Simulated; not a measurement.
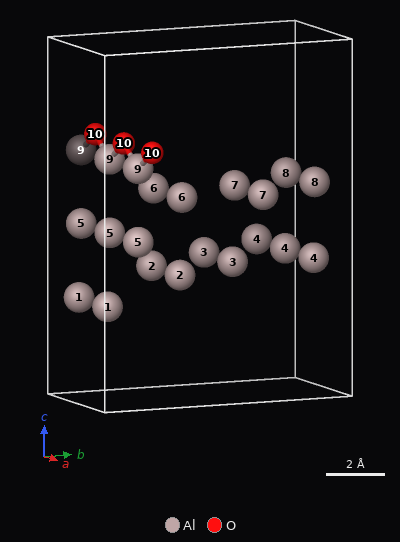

The structure as given in the input (ball-and-stick view of the 2 × 1 repeat of the cell, with the vacuum cut short, seen slightly off an axis; neighbours outside the cell are drawn fainter; atoms are numbered from 1 in the order of the input). An atom can appear more than once, as a periodic image.

**Al9O: geometry relaxation (part 1 of 2)**

System: Al9O (slab, 10 atoms in the cell).
Method: DFT PBE, scalar-relativistic, plane waves, PAW, PAW set soft_1, no spin polarisation.

The structure derives from a Materials Project entry. The input holds or restrains some coordinates. Forces given for the steps count only the free coordinates. Figures and captions count atoms from 1; the log counts them from 0 in places.

**Input**
```yaml
crystal:
  lattice:
    - [2.8535431553, 0.0, 0.0]
    - [-1.4267715777, 9.7014842378, 0.0]
    - [0.0, 0.0, 20.2903703566]
  atoms:
    - { symbol: Al, position: [0.5324432082, 0.0648864163, 0.1971378506] }
    - { symbol: Al, position: [0.6709612116, 0.3419224231, 0.2462112387] }
    - { symbol: Al, position: [0.2986648122, 0.5973296244, 0.2560259163] }
    - { symbol: Al, position: [0.9263684129, 0.8527368258, 0.265840594] }
    - { symbol: Al, position: [0.0639544175, 0.1277109188, 0.3154271765] }
    - { symbol: Al, position: [0.1995835182, 0.4042231282, 0.3707799904] }
    - { symbol: Al, position: [0.8288001109, 0.6596656509, 0.378502174] }
    - { symbol: Al, position: [0.4526153906, 0.9110819271, 0.3874246327] }
    - { symbol: Al, position: [0.5924854425, 0.1814072012, 0.4332286795] }
    - { symbol: O, position: [1.0924854425, 0.1814072012, 0.4687134926] }
basis:
  ecutwfc: 420
kpoints:
  mp_grid: { grid: [9, 3, 1] }
hamiltonian:
  xc: pbe
  pseudopotentials: { kind: paw, paw: { folder: soft_1 } }
scf:
  occupations: { method: gaussian, width: 0.1 }
output:
  forces: true
  eigenvalues: true
relax:
  adjacent_minimum: "off"
  f_tol: 0.025
  max_steps: 30
  constraints: [{ sites: [0, 1, 2, 3, 4, 5, 6, 7] }, { sites: [9], fix: xy }]
efield:
  axis: 3
  dipole_correction: true
  ramp_width: 0.04
```

Hardware: 1 thread of Arm Neoverse V2, 24 GiB of memory available, shared host.

Command:
```bash
dft run input.yaml --threads 1 --pin off --max-ram 3072MiB --backend cpu --events-out ev --progress --plain --runs-dir out
```

**Log**
```
Engine: dft, aarch64-unknown-linux-gnu
Pseudopotentials: kind: paw
Pseudopotential: Al, paw, valence charge 3, recommended cutoff 420 eV (normal), [file]
Pseudopotential: O, paw, valence charge 6, recommended cutoff 420 eV (normal), [file]
Functional definition: PBE
  parameter kappa = 0.804
  parameter beta = 0.06672455060314922
  exchange = pbe_x(kappa = kappa, mu = beta*pi^2/3)
  correlation = pbe_c(beta = beta)
Crystal: 10 atoms, lattice volume = 561.711 Å³
Basis set: ecut = 420 eV, 10991 PW (Γ), exchange–correlation on 40×144×288 points (8 copies of the dense FFT grid, shifted against one another)
Bands: 27, of which v1, the nominal top of the filled ones, is band 17 counted from 1 (16 counted from 0)
Symmetry: 1 space group operations
Space group: P1 (ITA 1), of the structure as read, at distance tolerance 8.3e-5 Å
k-points: 14 of 27 (time reversal used)
Non-local potential: Al, projectors of the file, l = 0: 2, l = 1: 2, l = 2: 1
Non-local potential: O, projectors of the file, l = 0: 2, l = 1: 2, l = 2: 1
PAW form: soft (Blöchl's): semilocal exchange-correlation on the pseudo side does not see the compensation charge
PAW one-centre angular grid: Al, 110 points (default); XC on 64 Gauss nodes
PAW one-centre angular grid: O, 110 points (default); XC on 64 Gauss nodes
Initial density: superposition of atomic densities (neutral atoms: chi_scale 0, normalization atom)
Initial wavefunctions: pseudopotential atomic-orbital guess
Functional: x = pbe(κ = 0.804, μ = 0.2195149727645171), c = pbe(β = 0.06672455060314922)
SCF iter   1: F=—  HF=-5407.099983 eV  |F-HF|=—  |Δ(HF+E_count)|=         —  Δρ=4.45e-2  dr2=1.71e1  ethr=3.10e-3  p=0.000 e·Å  D=1.66e-7 V/Å  ΔV_dip=-0.00 eV  dr2_dipole=9.76e-1  V_vac-E_F(+/−)=6.28/6.28 eV  ⟨swp⟩=9.8  Hψ=2635  notcnv=0  defer=1
efield: sawtooth ramp at fractional position 0.8129 (placed from the atoms, in the widest stretch of the axis that holds none; the zero of the levels goes with the place), width 0.0400; the density the first Hamiltonian is built on has a dipole p = 0.000 e·Å; the dipole correction subtracts the counter field D = 1.66e-7 V/Å, which shifts the + side's vacuum level by -0.00 eV against the − side's; the planar-averaged density in the ramp window peaks in size at 1.9e-7 e/Å³
preconditioner: auto → LDOS  [metal: Δε(μ)=0.084 eV  Ē_g=7.421 eV  σ=0.100 eV  W_gap=0.42  n_scr=46 (ndim 8)  ℏωp=8.7 eV  f_vac=0.553  D(μ)=4.53/eV (n_scr^D=20)  β→1.0]
SCF iter   2: F=—  HF=-5403.545690 eV  |F-HF|=—  |Δ(HF+E_count)|=    3.55e0  Δρ=3.00e-2  dr2=3.96e0  ethr=3.10e-3  p=0.102 e·Å  D=3.27e-2 V/Å  ΔV_dip=-0.66 eV  dr2_dipole=9.41e-2  V_vac-E_F(+/−)=3.52/4.18 eV  ⟨swp⟩=4.1  Hψ=1242  notcnv=0  defer=49
SCF iter   3: F=—  HF=-5402.740529 eV  |F-HF|=—  |Δ(HF+E_count)|=   8.05e-1  Δρ=5.99e-3  dr2=3.62e-1  ethr=3.10e-3  p=-0.043 e·Å  D=-1.40e-2 V/Å  ΔV_dip=0.28 eV  dr2_dipole=3.82e-2  V_vac-E_F(+/−)=4.81/4.52 eV  ⟨swp⟩=3.5  Hψ=968  notcnv=0  defer=55
SCF iter   4: F=—  HF=-5402.674897 eV  |F-HF|=—  |Δ(HF+E_count)|=   6.56e-2  Δρ=9.08e-4  dr2=1.17e-2  ethr=1.10e-3  p=-0.082 e·Å  D=-2.64e-2 V/Å  ΔV_dip=0.53 eV  dr2_dipole=1.24e-4  V_vac-E_F(+/−)=4.79/4.25 eV  ⟨swp⟩=2.0  Hψ=662  notcnv=0  defer=55
SCF iter   5: F=—  HF=-5402.673579 eV  |F-HF|=—  |Δ(HF+E_count)|=   1.32e-3  Δρ=3.12e-4  dr2=1.51e-3  ethr=3.55e-5  p=-0.084 e·Å  D=-2.70e-2 V/Å  ΔV_dip=0.55 eV  dr2_dipole=6.37e-6  V_vac-E_F(+/−)=4.74/4.20 eV  ⟨swp⟩=2.4  Hψ=663  notcnv=0  defer=51
SCF iter   6: F=—  HF=-5402.673660 eV  |F-HF|=—  |Δ(HF+E_count)|=   8.08e-5  Δρ=1.07e-4  dr2=1.73e-4  ethr=4.59e-6  p=-0.085 e·Å  D=-2.74e-2 V/Å  ΔV_dip=0.56 eV  dr2_dipole=2.22e-6  V_vac-E_F(+/−)=4.74/4.18 eV  ⟨swp⟩=2.6  Hψ=530  notcnv=0  defer=51
SCF iter   7: F=-5402.673651 eV  HF=-5402.673657 eV  |F-HF|=5.44e-6  |Δ(HF+E_count)|=   3.33e-6  Δρ=2.24e-5  dr2=1.25e-5  ethr=4.73e-8  p=-0.086 e·Å  D=-2.77e-2 V/Å  ΔV_dip=0.56 eV  dr2_dipole=1.52e-7  V_vac-E_F(+/−)=4.73/4.17 eV  ⟨swp⟩=20.6  Hψ=3172  notcnv=0
SCF 1 converged in 7 iterations: F = -5402.673651 eV  dr2 = 1.25e-5
  greatest PAW one-centre occupation: 0.874 electrons in one spin orbital (limit 2), on the O atom at site 9 (counted from 0), in its partial waves of l = 0
relax step   1: F+E_penalty+E_count = -5402.67365145 eV  Δ(F+E_penalty+E_count) = +0.000e0 eV  max|allowed force component| = 3.912e0 eV/Å  Δτ_max = 0.0000 Å  (7 SCF iters, dr2 threshold 1.56e-5 eV, accepted)
Initial density: handed on by an earlier stage of this run
Initial wavefunctions: those handed on with the density
iter 1 solved again at ethr=1.28e-3 eV; its pass at ethr=3.10e-3 eV (dr2=4.21e-1 eV) is discarded
SCF iter   1: F=—  HF=-5403.086633 eV  |F-HF|=—  |Δ(HF+E_count)|=         —  Δρ=7.76e-3  dr2=4.27e-1  ethr=1.28e-3  p=-0.086 e·Å  D=-2.77e-2 V/Å  ΔV_dip=0.56 eV  dr2_dipole=7.84e-4  V_vac-E_F(+/−)=4.72/4.16 eV  ⟨swp⟩=1.0  Hψ=1641  notcnv=0  defer=50
efield: sawtooth ramp at fractional position 0.8129 (handed on by an earlier solve), width 0.0400; the density the first Hamiltonian is built on has a dipole p = -0.086 e·Å; the dipole correction subtracts the counter field D = -2.77e-2 V/Å, which shifts the + side's vacuum level by +0.56 eV against the − side's; the planar-averaged density in the ramp window peaks in size at 2.9e-7 e/Å³
preconditioner: auto → LDOS  [metal: Δε(μ)=0.105 eV  Ē_g=6.411 eV  σ=0.100 eV  W_gap=0.43  n_scr=46 (ndim 8)  ℏωp=8.7 eV  f_vac=0.578  D(μ)=5.13/eV (n_scr^D=22)  β→1.0]
SCF iter   2: F=—  HF=-5403.004247 eV  |F-HF|=—  |Δ(HF+E_count)|=   8.24e-2  Δρ=5.51e-3  dr2=1.54e-1  ethr=1.28e-3  p=-0.130 e·Å  D=-4.19e-2 V/Å  ΔV_dip=0.85 eV  dr2_dipole=1.28e-4  V_vac-E_F(+/−)=5.03/4.18 eV  ⟨swp⟩=2.2  Hψ=647  notcnv=0  defer=50
SCF iter   3: F=—  HF=-5402.953469 eV  |F-HF|=—  |Δ(HF+E_count)|=   5.08e-2  Δρ=6.29e-4  dr2=2.10e-3  ethr=4.65e-4  p=-0.117 e·Å  D=-3.76e-2 V/Å  ΔV_dip=0.76 eV  dr2_dipole=3.30e-5  V_vac-E_F(+/−)=4.94/4.17 eV  ⟨swp⟩=2.1  Hψ=791  notcnv=0  defer=55
SCF iter   4: F=—  HF=-5402.952871 eV  |F-HF|=—  |Δ(HF+E_count)|=   5.98e-4  Δρ=1.21e-4  dr2=9.60e-5  ethr=6.37e-6  p=-0.116 e·Å  D=-3.73e-2 V/Å  ΔV_dip=0.76 eV  dr2_dipole=4.90e-6  V_vac-E_F(+/−)=4.93/4.17 eV  ⟨swp⟩=3.4  Hψ=697  notcnv=0  defer=55
SCF iter   5: F=-5402.952897 eV  HF=-5402.952896 eV  |F-HF|=1.08e-6  |Δ(HF+E_count)|=   2.47e-5  Δρ=2.32e-5  dr2=5.42e-6  ethr=2.91e-7  p=-0.117 e·Å  D=-3.75e-2 V/Å  ΔV_dip=0.76 eV  dr2_dipole=3.66e-8  V_vac-E_F(+/−)=4.93/4.17 eV  ⟨swp⟩=16.8  Hψ=2389  notcnv=0
SCF 2 converged in 5 iterations: F = -5402.952897 eV  dr2 = 5.42e-6
  greatest PAW one-centre occupation: 0.872 electrons in one spin orbital (limit 2), on the O atom at site 9 (counted from 0), in its partial waves of l = 0
relax step   2: F+E_penalty+E_count = -5402.95289693 eV  Δ(F+E_penalty+E_count) = -2.792e-1 eV  max|allowed force component| = 2.928e0 eV/Å  Δτ_max = 0.1949 Å  (5 SCF iters, dr2 threshold 1.00e-4 eV, accepted)
iter 1 solved again at ethr=9.85e-4 eV; its pass at ethr=3.10e-3 eV (dr2=3.25e-1 eV) is discarded
SCF iter   1: F=—  HF=-5403.323605 eV  |F-HF|=—  |Δ(HF+E_count)|=         —  Δρ=6.61e-3  dr2=3.28e-1  ethr=9.85e-4  p=-0.117 e·Å  D=-3.75e-2 V/Å  ΔV_dip=0.76 eV  dr2_dipole=8.62e-3  V_vac-E_F(+/−)=4.93/4.17 eV  ⟨swp⟩=1.1  Hψ=1653  notcnv=0  defer=54
efield: sawtooth ramp at fractional position 0.8129 (handed on by an earlier solve), width 0.0400; the density the first Hamiltonian is built on has a dipole p = -0.117 e·Å; the dipole correction subtracts the counter field D = -3.75e-2 V/Å, which shifts the + side's vacuum level by +0.76 eV against the − side's; the planar-averaged density in the ramp window peaks in size at 2.3e-7 e/Å³
preconditioner: auto → LDOS  [metal: Δε(μ)=0.034 eV  Ē_g=6.285 eV  σ=0.100 eV  W_gap=0.19  n_scr=46 (ndim 8)  ℏωp=8.7 eV  f_vac=0.576  D(μ)=4.54/eV (n_scr^D=20)  β→1.0]
SCF iter   2: F=—  HF=-5403.250258 eV  |F-HF|=—  |Δ(HF+E_count)|=   7.33e-2  Δρ=4.72e-3  dr2=1.43e-1  ethr=9.85e-4  p=-0.206 e·Å  D=-6.64e-2 V/Å  ΔV_dip=1.35 eV  dr2_dipole=9.69e-4  V_vac-E_F(+/−)=5.52/4.17 eV  ⟨swp⟩=2.8  Hψ=694  notcnv=0  defer=54
SCF iter   3: F=—  HF=-5403.200424 eV  |F-HF|=—  |Δ(HF+E_count)|=   4.98e-2  Δρ=6.26e-4  dr2=2.09e-3  ethr=4.33e-4  p=-0.180 e·Å  D=-5.81e-2 V/Å  ΔV_dip=1.18 eV  dr2_dipole=1.17e-4  V_vac-E_F(+/−)=5.34/4.16 eV  ⟨swp⟩=2.0  Hψ=732  notcnv=0  defer=56
SCF iter   4: F=—  HF=-5403.200049 eV  |F-HF|=—  |Δ(HF+E_count)|=   3.75e-4  Δρ=1.16e-4  dr2=1.61e-4  ethr=6.33e-6  p=-0.180 e·Å  D=-5.78e-2 V/Å  ΔV_dip=1.17 eV  dr2_dipole=2.74e-5  V_vac-E_F(+/−)=5.34/4.16 eV  ⟨swp⟩=2.7  Hψ=646  notcnv=0  defer=56
SCF iter   5: F=-5403.200062 eV  HF=-5403.200061 eV  |F-HF|=5.83e-7  |Δ(HF+E_count)|=   1.21e-5  Δρ=2.64e-5  dr2=7.15e-6  ethr=3.03e-7  p=-0.181 e·Å  D=-5.83e-2 V/Å  ΔV_dip=1.18 eV  dr2_dipole=2.27e-7  V_vac-E_F(+/−)=5.34/4.16 eV  ⟨swp⟩=15.2  Hψ=2535  notcnv=0
SCF 3 converged in 5 iterations: F = -5403.200062 eV  dr2 = 7.15e-6
  greatest PAW one-centre occupation: 0.870 electrons in one spin orbital (limit 2), on the O atom at site 9 (counted from 0), in its partial waves of l = 0
relax step   3: F+E_penalty+E_count = -5403.20006207 eV  Δ(F+E_penalty+E_count) = -2.472e-1 eV  max|allowed force component| = 8.203e-1 eV/Å  Δτ_max = 0.1948 Å  (5 SCF iters, dr2 threshold 1.00e-4 eV, accepted)
iter 1 solved again at ethr=3.60e-4 eV; its pass at ethr=3.10e-3 eV (dr2=1.19e-1 eV) is discarded
SCF iter   1: F=—  HF=-5403.265132 eV  |F-HF|=—  |Δ(HF+E_count)|=         —  Δρ=3.92e-3  dr2=1.15e-1  ethr=3.60e-4  p=-0.181 e·Å  D=-5.83e-2 V/Å  ΔV_dip=1.18 eV  dr2_dipole=1.64e-4  V_vac-E_F(+/−)=5.33/4.15 eV  ⟨swp⟩=1.1  Hψ=1490  notcnv=0  defer=56
efield: sawtooth ramp at fractional position 0.8129 (handed on by an earlier solve), width 0.0400; the density the first Hamiltonian is built on has a dipole p = -0.181 e·Å; the dipole correction subtracts the counter field D = -5.83e-2 V/Å, which shifts the + side's vacuum level by +1.18 eV against the − side's; the planar-averaged density in the ramp window peaks in size at 4.4e-7 e/Å³
preconditioner: auto → LDOS  [metal: Δε(μ)=0.057 eV  Ē_g=6.207 eV  σ=0.100 eV  W_gap=0.31  n_scr=46 (ndim 8)  ℏωp=8.7 eV  f_vac=0.574  D(μ)=4.15/eV (n_scr^D=20)  β→1.0]
SCF iter   2: F=—  HF=-5403.243805 eV  |F-HF|=—  |Δ(HF+E_count)|=   2.13e-2  Δρ=2.78e-3  dr2=5.33e-2  ethr=3.49e-4  p=-0.222 e·Å  D=-7.16e-2 V/Å  ΔV_dip=1.45 eV  dr2_dipole=2.14e-4  V_vac-E_F(+/−)=5.61/4.16 eV  ⟨swp⟩=2.3  Hψ=649  notcnv=0  defer=56
SCF iter   3: F=—  HF=-5403.226793 eV  |F-HF|=—  |Δ(HF+E_count)|=   1.70e-2  Δρ=4.05e-4  dr2=8.29e-4  ethr=1.62e-4  p=-0.207 e·Å  D=-6.68e-2 V/Å  ΔV_dip=1.36 eV  dr2_dipole=1.63e-5  V_vac-E_F(+/−)=5.51/4.16 eV  ⟨swp⟩=2.2  Hψ=546  notcnv=0  defer=56
SCF iter   4: F=—  HF=-5403.226717 eV  |F-HF|=—  |Δ(HF+E_count)|=   7.52e-5  Δρ=7.73e-5  dr2=4.35e-5  ethr=1.60e-7  p=-0.206 e·Å  D=-6.65e-2 V/Å  ΔV_dip=1.35 eV  dr2_dipole=3.89e-6  V_vac-E_F(+/−)=5.51/4.16 eV  ⟨swp⟩=16.9  Hψ=3039  notcnv=0
SCF iter   5: F=-5403.226727 eV  HF=-5403.226727 eV  |F-HF|=3.80e-7  |Δ(HF+E_count)|=   9.30e-6  Δρ=1.73e-5  dr2=2.72e-6  ethr=1.32e-7  p=-0.207 e·Å  D=-6.66e-2 V/Å  ΔV_dip=1.35 eV  dr2_dipole=1.10e-8  V_vac-E_F(+/−)=5.51/4.16 eV  ⟨swp⟩=7.9  Hψ=1842  notcnv=0
SCF 4 converged in 5 iterations: F = -5403.226727 eV  dr2 = 2.72e-6
  greatest PAW one-centre occupation: 0.869 electrons in one spin orbital (limit 2), on the O atom at site 9 (counted from 0), in its partial waves of l = 0
relax step   4: F+E_penalty+E_count = -5403.22672716 eV  Δ(F+E_penalty+E_count) = -2.667e-2 eV  max|allowed force component| = 4.572e-2 eV/Å  Δτ_max = 0.1223 Å  (5 SCF iters, dr2 threshold 5.28e-5 eV, accepted)
iter 1 solved again at ethr=8.33e-9 eV; its pass at ethr=3.10e-3 eV (dr2=2.75e-6 eV) is discarded
SCF iter   1: F=—  HF=-5403.226688 eV  |F-HF|=—  |Δ(HF+E_count)|=         —  Δρ=1.74e-5  dr2=2.75e-6  ethr=8.33e-9  p=-0.207 e·Å  D=-6.66e-2 V/Å  ΔV_dip=1.35 eV  dr2_dipole=1.08e-8  V_vac-E_F(+/−)=5.51/4.16 eV  ⟨swp⟩=1.0  Hψ=1092  notcnv=0
efield: sawtooth ramp at fractional position 0.8129 (handed on by an earlier solve), width 0.0400; the density the first Hamiltonian is built on has a dipole p = -0.207 e·Å; the dipole correction subtracts the counter field D = -6.66e-2 V/Å, which shifts the + side's vacuum level by +1.35 eV against the − side's; the planar-averaged density in the ramp window peaks in size at 5.0e-7 e/Å³
preconditioner: auto → LDOS  [metal: Δε(μ)=0.055 eV  Ē_g=6.191 eV  σ=0.100 eV  W_gap=0.30  n_scr=46 (ndim 8)  ℏωp=8.7 eV  f_vac=0.575  D(μ)=4.13/eV (n_scr^D=20)  β→1.0]
SCF iter   2: F=—  HF=-5403.226728 eV  |F-HF|=—  |Δ(HF+E_count)|=   4.00e-5  Δρ=7.15e-6  dr2=7.40e-7  ethr=8.33e-9  p=-0.207 e·Å  D=-6.66e-2 V/Å  ΔV_dip=1.35 eV  dr2_dipole=4.16e-8  V_vac-E_F(+/−)=5.51/4.16 eV  ⟨swp⟩=2.1  Hψ=517  notcnv=0
SCF iter   3: F=-5403.226728 eV  HF=-5403.226728 eV  |F-HF|=5.22e-8  |Δ(HF+E_count)|=   2.07e-7  Δρ=2.91e-6  dr2=8.24e-8  ethr=3.03e-10  p=-0.207 e·Å  D=-6.67e-2 V/Å  ΔV_dip=1.35 eV  dr2_dipole=8.38e-11  V_vac-E_F(+/−)=5.51/4.16 eV  ⟨swp⟩=7.2  Hψ=1846  notcnv=0
SCF 5 converged in 3 iterations: F = -5403.226728 eV  dr2 = 8.24e-8
relax step   5: F+E_penalty+E_count = -5403.22672850 eV  Δ(F+E_penalty+E_count) = -1.342e-6 eV  max|allowed force component| = 4.498e-2 eV/Å  Δτ_max = 0.0000 Å  (3 SCF iters, accepted)
SCF iter   1: F=—  HF=-5403.228469 eV  |F-HF|=—  |Δ(HF+E_count)|=         —  Δρ=5.02e-4  dr2=3.25e-3  ethr=2.63e-4  p=-0.207 e·Å  D=-6.67e-2 V/Å  ΔV_dip=1.35 eV  dr2_dipole=4.16e-5  V_vac-E_F(+/−)=5.51/4.15 eV  ⟨swp⟩=2.0  Hψ=923  notcnv=0  defer=57
efield: sawtooth ramp at fractional position 0.8129 (handed on by an earlier solve), width 0.0400; the density the first Hamiltonian is built on has a dipole p = -0.207 e·Å; the dipole correction subtracts the counter field D = -6.67e-2 V/Å, which shifts the + side's vacuum level by +1.35 eV against the − side's; the planar-averaged density in the ramp window peaks in size at 4.3e-7 e/Å³
preconditioner: auto → LDOS  [metal: Δε(μ)=0.060 eV  Ē_g=6.195 eV  σ=0.100 eV  W_gap=0.33  n_scr=46 (ndim 8)  ℏωp=8.7 eV  f_vac=0.575  D(μ)=4.14/eV (n_scr^D=20)  β→1.0]
SCF iter   2: F=—  HF=-5403.228028 eV  |F-HF|=—  |Δ(HF+E_count)|=   4.41e-4  Δρ=1.90e-4  dr2=4.13e-4  ethr=9.85e-6  p=-0.203 e·Å  D=-6.55e-2 V/Å  ΔV_dip=1.33 eV  dr2_dipole=1.46e-6  V_vac-E_F(+/−)=5.48/4.15 eV  ⟨swp⟩=2.1  Hψ=709  notcnv=0  defer=56
SCF iter   3: F=—  HF=-5403.228034 eV  |F-HF|=—  |Δ(HF+E_count)|=   6.54e-6  Δρ=5.63e-5  dr2=4.18e-5  ethr=1.25e-6  p=-0.204 e·Å  D=-6.57e-2 V/Å  ΔV_dip=1.33 eV  dr2_dipole=4.70e-7  V_vac-E_F(+/−)=5.49/4.15 eV  ⟨swp⟩=2.0  Hψ=512  notcnv=0  defer=56
SCF iter   4: F=—  HF=-5403.228091 eV  |F-HF|=—  |Δ(HF+E_count)|=   5.65e-5  Δρ=1.40e-5  dr2=4.49e-6  ethr=1.27e-7  p=-0.204 e·Å  D=-6.57e-2 V/Å  ΔV_dip=1.33 eV  dr2_dipole=1.75e-7  V_vac-E_F(+/−)=5.49/4.16 eV  ⟨swp⟩=2.1  Hψ=560  notcnv=0  defer=56
SCF iter   5: F=—  HF=-5403.228091 eV  |F-HF|=—  |Δ(HF+E_count)|=   4.24e-7  Δρ=3.21e-6  dr2=1.70e-7  ethr=1.36e-8  p=-0.204 e·Å  D=-6.57e-2 V/Å  ΔV_dip=1.33 eV  dr2_dipole=2.11e-8  V_vac-E_F(+/−)=5.49/4.16 eV  ⟨swp⟩=2.9  Hψ=541  notcnv=0  defer=56
SCF iter   6: F=-5403.228091 eV  HF=-5403.228091 eV  |F-HF|=9.21e-9  |Δ(HF+E_count)|=   1.62e-7  Δρ=9.65e-7  dr2=1.51e-8  ethr=3.03e-10  p=-0.204 e·Å  D=-6.57e-2 V/Å  ΔV_dip=1.33 eV  dr2_dipole=2.47e-9  V_vac-E_F(+/−)=5.49/4.16 eV  ⟨swp⟩=14.5  Hψ=2278  notcnv=0
SCF 6 converged in 6 iterations: F = -5403.228091 eV  dr2 = 1.51e-8
relax step   6: F+E_penalty+E_count = -5403.22809141 eV  Δ(F+E_penalty+E_count) = -1.363e-3 eV  max|allowed force component| = 3.796e-2 eV/Å  Δτ_max = 0.0404 Å  (6 SCF iters, accepted)
```

Time and hardware: the PBE relaxation behind this (10 atoms in its input) needed 3.2 min on one thread of Arm Neoverse V2. The machine was shared, and the program was a development build.
